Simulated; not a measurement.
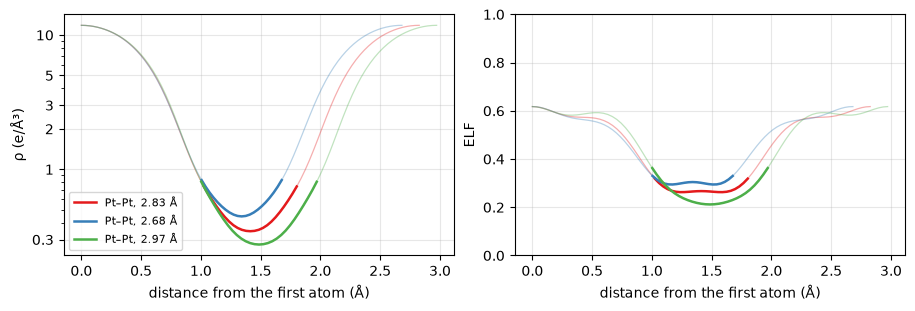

Figure 1: Pt. Valence electron density and electron localisation function along straight lines between neighbouring atoms. Thin, pale parts lie inside the atomic spheres.

Space group P2₁/m; a point of a scan over the structure, not its minimum; a structure from a database of computed crystals, not necessarily the ambient phase; PAW files of the earlier set (soft_1).

Level of theory: DFT LDA, scalar-relativistic, plane waves, PAW.

In a PAW calculation such maps are meaningful between the atoms, not at the nuclei.

```
CELL_PARAMETERS angstrom
2.70829 0.00000 0.00000
-1.35415 2.34545 0.00000
0.00000 0.00000 9.35302
ATOMIC_POSITIONS crystal
Pt 0.61015 0.27791 0.37500
Pt 0.61015 0.27791 0.87500
Pt 0.38985 0.72209 0.12500
Pt 0.38985 0.72209 0.62500
```

Compare the contacts.

Pt–Pt (2.83 Å): ρ at the midpoint is about 0.35 e/Å³; the ELF is about 0.25 at the midpoint (no localised pair shows between them).
Pt–Pt (2.68 Å): ρ is about 0.45 e/Å³ halfway; the ELF is about 0.30 at the midpoint (no localised pair shows between them).
Pt–Pt (2.97 Å): the density is about 0.28 e/Å³ at the midpoint; the ELF is about 0.20 at the midpoint: no shared electron pair shows on this line.

Time and hardware: the LDA single point behind this (4 atoms in its input) took 26 s of wall time on 4 threads of Arm Neoverse V1, with a peak memory of 1.2 GiB. Launch command: `dft run input.yaml --threads 4 --pin off --max-ram 8192MiB --backend cpu --events-out ev --progress --plain --runs-dir out`. The host was shared, so the time is rough. The program was a development build.
